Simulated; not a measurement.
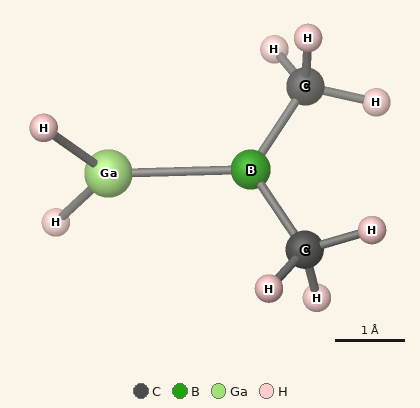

*The structure as given in the input (ball-and-stick view, seen at a tilt). Sticks mark near contacts.*

**Molecular dynamics, with input and output: C$_{2}$H$_{8}$BGa**

The run: molecular dynamics of C$_{2}$H$_{8}$BGa, SMILES C[B](C)[GaH2]. Method and program: RKS revPBE/def2-SVP.

The geometry comes from this level: PBE0-D4/def2-TZVP.

### The input
```yaml
crystal:
  periodic: [false, false, false]
  atoms:
    - {symbol: C, position_ang: [-0.216695, 1.435176, -0.623561]}
    - {symbol: B, position_ang: [0.014228, 0.022040, 0.009445]}
    - {symbol: C, position_ang: [1.052904, -0.115026, 1.172783]}
    - {symbol: Ga, position_ang: [-1.042767, -1.646746, -0.684746]}
    - {symbol: H, position_ang: [-0.537007, 1.456164, -1.667301]}
    - {symbol: H, position_ang: [-1.053640, 1.860046, -0.044657]}
    - {symbol: H, position_ang: [0.624678, 2.122757, -0.486998]}
    - {symbol: H, position_ang: [0.879474, -0.919814, 1.890163]}
    - {symbol: H, position_ang: [1.999622, -0.364636, 0.665271]}
    - {symbol: H, position_ang: [1.237169, 0.820133, 1.712118]}
    - {symbol: H, position_ang: [-0.473658, -2.635169, -1.780873]}
    - {symbol: H, position_ang: [-2.484307, -2.034924, -0.161634]}
basis:
  gaussian: {orbitals: def2-SVP}
hamiltonian: {xc: {name: revPBE}}
md: {timestep: 1 fs, n_steps: 20, ensemble: nvt_nose_hoover, temperature: 1500, initial_velocities: maxwell_boltzmann, seed: 120}
```

Machine: 4 threads of AMD EPYC, 15 GiB of memory available, shared host.

Launched with:
```bash
dft run in.yaml --threads 4 --pin off --events-out ev --progress --plain --max-ram 10444MiB
```

### What the program printed
```
Functional definition: revPBE
  name "revPBE"
  cite "Zhang & Yang, Phys. Rev. Lett. 80, 890 (1998) doi:10.1103/PhysRevLett.80.890"
  cite "Perdew, Burke & Ernzerhof, Phys. Rev. Lett. 77, 3865 (1996) doi:10.1103/PhysRevLett.77.3865"
  parameter kappa = 1.245
  parameter beta = 0.06672455060314922
  exchange = pbe_x(kappa = kappa, mu = beta*pi^2/3)
  correlation = pbe_c(beta = beta)
1289 factors; their error is unknown
mean field evaluation 1: about -55232.1730 eV, gradient 7.3e1 eV
mean field evaluation 2: about -55187.9289 eV, gradient 1.3e2 eV
mean field evaluation 4: about -55244.3478 eV, gradient 9.6e0 eV
mean field evaluation 8: about -55244.6681 eV, gradient 3.5e-1 eV
mean field evaluation 16: about -55244.6211 eV, gradient 4.6e-5 eV
mean field -55244.62105478 eV, -2030.2023776139 hartree, gradient 4.6e-5 eV, S^2 0.000000; 0 other end points of the search recorded, 0 dependent functions left out
the calculation of the forces begins
reference -55244.62110761 eV, -2030.2023795555 hartree; 28, 28 occupied and 86, 86 virtual orbitals, 1289 factors
md step     0: t =     0.00 fs  T =  1500.0 K  F+E_penalty+E_count = -55244.62105478 eV  E_kin = 1.938900 eV  conserved = -55242.68215479 eV  (26 SCF iters)
these checks for a lower state are left out or cut short: starts, cluster_reference, orbital_swaps, neighbouring_geometries, increment
1289 factors; their error is unknown
mean field -55244.36694002 eV, -2030.1930390691 hartree, gradient 2.0e-5 eV, S^2 0.000000; 0 other end points of the search recorded, 0 dependent functions left out
[... from here on the field's lines of each further geometry are left out, up to the last ...]
md step     1: t =     1.00 fs  T =  1317.1 K  F+E_penalty+E_count = -55244.36694002 eV  E_kin = 1.702426 eV  conserved = -55242.66451947 eV  (27 SCF iters)
md step     2: t =     2.00 fs  T =  1075.9 K  F+E_penalty+E_count = -55244.03181744 eV  E_kin = 1.390763 eV  conserved = -55242.64110249 eV  (26 SCF iters)
md step     3: t =     3.00 fs  T =   992.3 K  F+E_penalty+E_count = -55243.93512297 eV  E_kin = 1.282666 eV  conserved = -55242.65261414 eV  (26 SCF iters)
md step     4: t =     4.00 fs  T =   979.9 K  F+E_penalty+E_count = -55243.93585608 eV  E_kin = 1.266653 eV  conserved = -55242.66954997 eV  (27 SCF iters)
md step     5: t =     5.00 fs  T =   865.4 K  F+E_penalty+E_count = -55243.78326623 eV  E_kin = 1.118678 eV  conserved = -55242.66519525 eV  (27 SCF iters)
md step     6: t =     6.00 fs  T =   662.5 K  F+E_penalty+E_count = -55243.50874632 eV  E_kin = 0.856333 eV  conserved = -55242.65332032 eV  (27 SCF iters)
md step     7: t =     7.00 fs  T =   491.3 K  F+E_penalty+E_count = -55243.27947732 eV  E_kin = 0.635119 eV  conserved = -55242.64557318 eV  (30 SCF iters)
md step     8: t =     8.00 fs  T =   442.8 K  F+E_penalty+E_count = -55243.21524939 eV  E_kin = 0.572325 eV  conserved = -55242.64446985 eV  (29 SCF iters)
md step     9: t =     9.00 fs  T =   528.8 K  F+E_penalty+E_count = -55243.33208588 eV  E_kin = 0.683505 eV  conserved = -55242.65056155 eV  (30 SCF iters)
md step    10: t =    10.00 fs  T =   675.4 K  F+E_penalty+E_count = -55243.53268052 eV  E_kin = 0.873014 eV  conserved = -55242.66228676 eV  (30 SCF iters)
md step    11: t =    11.00 fs  T =   753.1 K  F+E_penalty+E_count = -55243.64165270 eV  E_kin = 0.973426 eV  conserved = -55242.67170825 eV  (27 SCF iters)
md step    12: t =    12.00 fs  T =   675.2 K  F+E_penalty+E_count = -55243.53500623 eV  E_kin = 0.872701 eV  conserved = -55242.66673952 eV  (27 SCF iters)
md step    13: t =    13.00 fs  T =   518.0 K  F+E_penalty+E_count = -55243.31180086 eV  E_kin = 0.669529 eV  conserved = -55242.64758730 eV  (28 SCF iters)
md step    14: t =    14.00 fs  T =   472.4 K  F+E_penalty+E_count = -55243.24921652 eV  E_kin = 0.610625 eV  conserved = -55242.64472299 eV  (27 SCF iters)
md step    15: t =    15.00 fs  T =   565.7 K  F+E_penalty+E_count = -55243.38686699 eV  E_kin = 0.731288 eV  conserved = -55242.66266083 eV  (28 SCF iters)
md step    16: t =    16.00 fs  T =   631.2 K  F+E_penalty+E_count = -55243.47537415 eV  E_kin = 0.815915 eV  conserved = -55242.66773507 eV  (29 SCF iters)
md step    17: t =    17.00 fs  T =   591.1 K  F+E_penalty+E_count = -55243.41332166 eV  E_kin = 0.764018 eV  conserved = -55242.65889008 eV  (29 SCF iters)
md step    18: t =    18.00 fs  T =   519.6 K  F+E_penalty+E_count = -55243.31066442 eV  E_kin = 0.671616 eV  conserved = -55242.64991552 eV  (30 SCF iters)
md step    19: t =    19.00 fs  T =   515.6 K  F+E_penalty+E_count = -55243.30067691 eV  E_kin = 0.666431 eV  conserved = -55242.64639552 eV  (27 SCF iters)
the calculation of the forces begins
reference -55243.43941891 eV, -2030.1589532970 hartree; 28, 28 occupied and 86, 86 virtual orbitals, 1289 factors
1289 factors; their error is unknown
mean field evaluation 192: about -55243.4394 eV, gradient 1.8e-3 eV
mean field -55243.43936753 eV, -2030.1589514088 hartree, gradient 2.0e-5 eV, S^2 0.000000; 1 other end points of the search recorded, 0 dependent functions left out
the calculation of the forces begins
reference -55243.43941891 eV, -2030.1589532970 hartree; 28, 28 occupied and 86, 86 virtual orbitals, 1289 factors
md step    20: t =    20.00 fs  T =   622.1 K  F+E_penalty+E_count = -55243.43936753 eV  E_kin = 0.804154 eV  conserved = -55242.64887368 eV  (29 SCF iters)
```

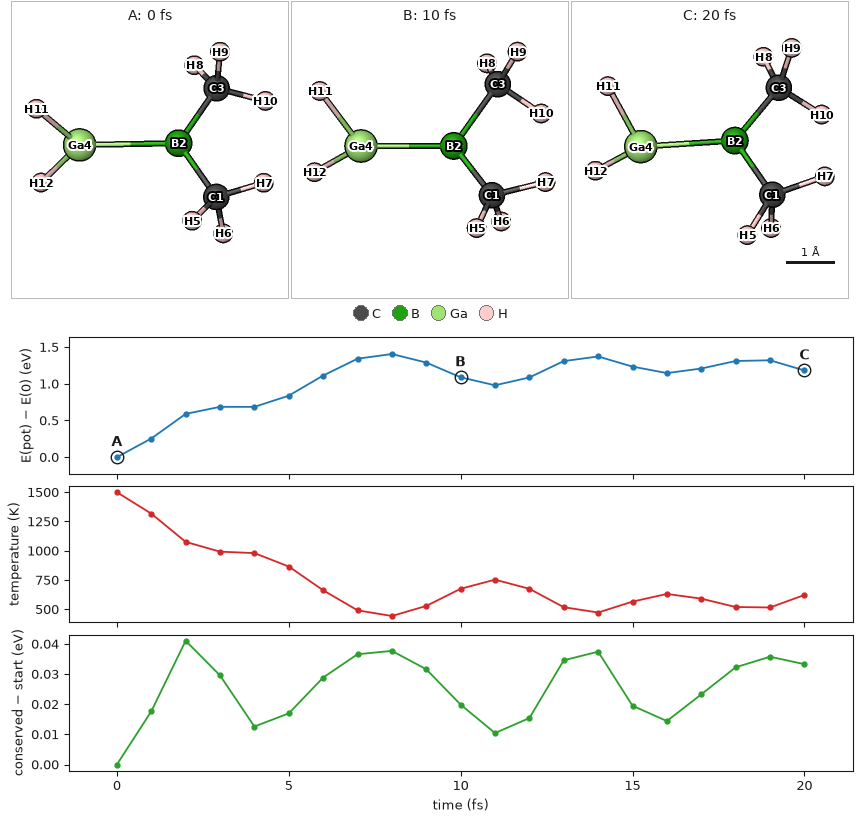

*Frames of the molecular dynamics (ball-and-stick, seen at an oblique angle) above the curves, on which the letters mark them.*

The trajectory kept here has 21 frames over 20 fs. The temperature starts at 1500 K, ranges from 443 to 1500 K and averages 594 K over the second half. The potential energy ends 1.182 eV above its first value. The conserved quantity stays within 0.041 eV. After an unweighted best fit of the last frame on the first, the root-mean-square displacement is 0.23 Å, and H11 has moved furthest (0.38 Å).

```
Total energy: -55243.43941891 eV, -2030.1589532970 hartree
Atom 0 at    -0.206121     1.337361    -0.659880 Å, force    -0.978187     1.217029     1.056810 eV/Å
Atom 1 at     0.017110    -0.085653     0.007472 Å, force     0.359141     1.460204    -0.351841 eV/Å
Atom 2 at     1.089392    -0.098282     1.193045 Å, force     0.567102     0.463707    -0.030027 eV/Å
Atom 3 at    -1.055363    -1.609278    -0.695473 Å, force     0.956047    -1.512649     0.430207 eV/Å
Atom 4 at    -0.903127     1.505984    -1.577539 Å, force     1.713269    -0.258685     0.585461 eV/Å
Atom 5 at    -1.166619     1.544055     0.096965 Å, force     2.161372     0.067466    -0.649594 eV/Å
Atom 6 at     0.763631     2.059178    -0.482458 Å, force    -2.557818    -0.931954    -0.555190 eV/Å
Atom 7 at     1.132454    -0.873498     1.956788 Å, force    -0.736600    -0.734674     0.465141 eV/Å
Atom 8 at     2.162104    -0.239354     0.818303 Å, force    -0.799212     0.857065    -0.135870 eV/Å
Atom 9 at     0.925180     0.882200     1.749386 Å, force     0.685554    -0.536077    -0.413880 eV/Å
Atom 10 at    -0.114615    -2.780104    -1.291795 Å, force    -0.116911     0.119399    -0.445431 eV/Å
Atom 11 at    -2.327131    -2.264600    -0.189113 Å, force    -1.253756    -0.210832     0.044214 eV/Å
Dipole moment:     0.011002     0.381528     0.029480 e Å
```

### Trajectory as extended XYZ (Å, eV, eV/Å), 8 of the 21 frames kept, from step=0 to step=20
```
12
Properties=species:S:1:pos:R:3:forces:R:3 step=0 time_fs=0.0 energy=-55244.62106 temperature=1500.0
C    -0.2167    1.4352   -0.6236    0.0616  -0.1562  -0.0530
B     0.0142    0.0220    0.0094   -0.1184  -0.1878  -0.0778
C     1.0529   -0.1150    1.1728   -0.1739  -0.0215  -0.0207
Ga   -1.0428   -1.6467   -0.6847    0.0473   0.0743   0.0310
H    -0.5370    1.4562   -1.6673   -0.1879   0.0378  -0.5496
H    -1.0536    1.8600   -0.0447   -0.3916   0.2031   0.2707
H     0.6247    2.1228   -0.4870    0.4186   0.3738   0.0676
H     0.8795   -0.9198    1.8902   -0.0606  -0.4319   0.3857
H     1.9996   -0.3646    0.6653    0.4460  -0.1158  -0.2353
H     1.2372    0.8201    1.7121    0.1168   0.4735   0.2852
H    -0.4737   -2.6352   -1.7809    0.0648  -0.1683  -0.1659
H    -2.4843   -2.0349   -0.1616   -0.2228  -0.0812   0.0623
12
Properties=species:S:1:pos:R:3:forces:R:3 step=3 time_fs=3.0 energy=-55243.93512 temperature=992.3
C    -0.2234    1.3994   -0.6400    0.3105  -1.5500   0.0512
B    -0.0335    0.0099   -0.0076    1.5500  -0.6995   0.5702
C     1.0870   -0.1406    1.1888   -1.9353   0.4701   0.2002
Ga   -1.0444   -1.6349   -0.6865    1.3039  -0.6521  -0.7338
H    -0.4760    1.5287   -1.6553   -1.2166   0.0232  -1.7115
H    -0.9235    1.7654    0.0661   -2.1713   0.7827   0.9304
H     0.5173    2.0981   -0.4640    2.7768   1.7969   0.5796
H     0.8509   -0.8933    2.0172    0.7221   0.5388  -0.9165
H     2.0659   -0.1862    0.7059    0.6218  -0.8859  -0.2811
H     1.1946    0.8746    1.6200   -0.2413   0.1480   0.5596
H    -0.3778   -2.7578   -1.7066   -0.2380   0.5049   0.2839
H    -2.3648   -2.0857   -0.1462   -1.4828  -0.4772   0.4679
12
Properties=species:S:1:pos:R:3:forces:R:3 step=6 time_fs=6.0 energy=-55243.50875 temperature=662.5
C    -0.2273    1.3574   -0.6556    0.8444   3.8239   0.3871
B    -0.0693   -0.0075   -0.0202    2.4258  -0.7292   1.0623
C     1.1090   -0.1617    1.2053   -0.6542   2.6194  -1.1557
Ga   -1.0445   -1.6238   -0.6891    0.5681  -1.7697  -0.4852
H    -0.5062    1.5979   -1.7538   -0.4612  -0.4957   1.6035
H    -0.9483    1.7246    0.2275    0.1793  -0.3711  -1.7338
H     0.5989    2.1857   -0.4050   -0.8370  -1.5510  -0.4284
H     0.8789   -0.8310    2.0768    0.7174   0.0362  -0.6087
H     2.1701   -0.0819    0.7293   -1.2646  -1.1425   0.5962
H     1.1338    0.9358    1.5726   -0.2898  -1.0434   0.2782
H    -0.3014   -2.8393   -1.6105   -0.4071   0.8367   0.3313
H    -2.3585   -2.1726   -0.0959   -0.8211  -0.2135   0.1533
12
Properties=species:S:1:pos:R:3:forces:R:3 step=9 time_fs=9.0 energy=-55243.33209 temperature=528.8
C    -0.2254    1.3398   -0.6682    0.7077   3.9162   1.0676
B    -0.0860   -0.0304   -0.0245    2.6765  -0.1171   1.1000
C     1.1253   -0.1648    1.2135   -1.0618   2.9535  -2.1195
Ga   -1.0441   -1.6150   -0.6923   -0.8281  -2.7368   0.3082
H    -0.5794    1.6275   -1.7384   -0.0990  -0.6295   1.6843
H    -0.9721    1.6603    0.2579    0.6158  -0.3745  -1.9823
H     0.6312    2.1630   -0.3772   -1.3590  -1.7232  -0.7163
H     0.9648   -0.7697    2.0911    0.1714  -0.9452   0.4811
H     2.1816   -0.0725    0.7951   -0.8055  -0.9016   0.1886
H     1.0501    0.9191    1.5519   -0.0372  -0.5369   0.3698
H    -0.2586   -2.8518   -1.4880   -0.3405   0.6891   0.0465
H    -2.4203   -2.2757   -0.0339    0.3596   0.4060  -0.4280
12
Properties=species:S:1:pos:R:3:forces:R:3 step=11 time_fs=11.0 energy=-55243.64165 temperature=753.1
C    -0.2213    1.3437   -0.6727    0.4588   1.2331   1.7402
B    -0.0853   -0.0466   -0.0225    2.6397   0.3823   0.7935
C     1.1321   -0.1552    1.2110   -2.6473   1.1231  -0.9481
Ga   -1.0442   -1.6109   -0.6942   -1.4457  -2.8462   0.8170
H    -0.6353    1.6181   -1.6479   -0.4296  -0.2433  -0.2024
H    -0.9608    1.5992    0.1847   -0.0545   0.0957  -0.7974
H     0.5910    2.0666   -0.3911   -0.0143  -0.2050  -0.3550
H     1.0335   -0.7674    2.1156   -0.1018  -0.6297  -0.0846
H     2.1483   -0.1108    0.8505    0.9004  -0.4326  -0.6661
H     0.9908    0.8788    1.5552    0.1079   0.5676   0.6172
H    -0.2467   -2.8264   -1.4025   -0.1224   0.3034  -0.2830
H    -2.4509   -2.3287   -0.0098    0.7088   0.6515  -0.6314
12
Properties=species:S:1:pos:R:3:forces:R:3 step=14 time_fs=14.0 energy=-55243.24922 temperature=472.4
C    -0.2135    1.3525   -0.6705   -0.5448  -3.1298  -0.1201
B    -0.0669   -0.0679   -0.0145    2.2468   0.9108   0.3269
C     1.1264   -0.1355    1.2028   -2.0019  -0.4366   0.4220
Ga   -1.0460   -1.6076   -0.6963   -1.9005  -2.3282   1.3928
H    -0.7554    1.5911   -1.5492   -0.3803   0.0441  -1.7522
H    -0.9685    1.5230    0.0481   -1.8379   0.8969   2.0686
H     0.5711    1.9456   -0.4242    2.8841   2.7019   0.5385
H     1.1252   -0.8012    2.1349   -0.6131   0.1197  -1.1180
H     2.1653   -0.1942    0.8839    0.5574   0.2732  -0.7412
H     0.9126    0.8623    1.6042    0.5314   0.6750   0.4604
H    -0.2331   -2.7734   -1.2989    0.3712  -0.4671  -0.7936
H    -2.4463   -2.3606   -0.0192    0.6875   0.7400  -0.6842
12
Properties=species:S:1:pos:R:3:forces:R:3 step=17 time_fs=17.0 energy=-55243.41332 temperature=591.1
C    -0.2082    1.3447   -0.6666   -0.3866   0.3423   0.4448
B    -0.0306   -0.0820   -0.0037    1.4335   1.3199   0.0672
C     1.1070   -0.1176    1.1969    0.4255   0.2072   0.3166
Ga   -1.0500   -1.6073   -0.6966   -1.1624  -1.8682   1.2460
H    -0.8915    1.5624   -1.5724    1.6109  -0.3663   0.3803
H    -1.0939    1.5133    0.0486    0.7854   0.4501   0.4516
H     0.7248    2.0013   -0.4319   -1.7129  -0.2003  -0.6105
H     1.1658   -0.8313    2.0688   -0.8927  -0.0913  -0.5822
H     2.2200   -0.2538    0.8575   -1.5263   0.9155  -0.0943
H     0.8803    0.8941    1.6883    0.9506  -0.6224  -0.3265
H    -0.1904   -2.7557   -1.2603    0.4331  -0.5494  -0.8493
H    -2.3861   -2.3311   -0.0859    0.0417   0.4628  -0.4435
12
Properties=species:S:1:pos:R:3:forces:R:3 step=20 time_fs=20.0 energy=-55243.43937 temperature=622.1
C    -0.2061    1.3374   -0.6599   -0.9782   1.2170   1.0568
B     0.0171   -0.0857    0.0075    0.3591   1.4602  -0.3518
C     1.0894   -0.0983    1.1930    0.5671   0.4637  -0.0300
Ga   -1.0554   -1.6093   -0.6955    0.9560  -1.5126   0.4302
H    -0.9031    1.5060   -1.5775    1.7133  -0.2587   0.5855
H    -1.1666    1.5441    0.0970    2.1614   0.0675  -0.6496
H     0.7636    2.0592   -0.4825   -2.5578  -0.9320  -0.5552
H     1.1325   -0.8735    1.9568   -0.7366  -0.7347   0.4651
H     2.1621   -0.2394    0.8183   -0.7992   0.8571  -0.1359
H     0.9252    0.8822    1.7494    0.6856  -0.5361  -0.4139
H    -0.1146   -2.7801   -1.2918   -0.1169   0.1194  -0.4454
H    -2.3271   -2.2646   -0.1891   -1.2538  -0.2108   0.0442
```

### Results in brief

```csv
quantity,value
outcome,finished
mean temperature over the second half,594 K
trajectory,"20 steps, 20 fs"
ensemble,nvt_nose_hoover
temperature in the input,1500 K
time step,1 fs
potential energy (last step),−55243.4394 eV
SCF solution under orbital rotations (last step),stable
largest force (length of the vector) (last step),2.778 eV/Å
dipole moment (last step),1.84 D
wall time,16 s (CPU time 57 s)
peak memory,0.18 GiB
```

So short a trajectory is not equilibrated. The temperature stays far from the 1500 K of the thermostat over the second half: the run isn't equilibrated.
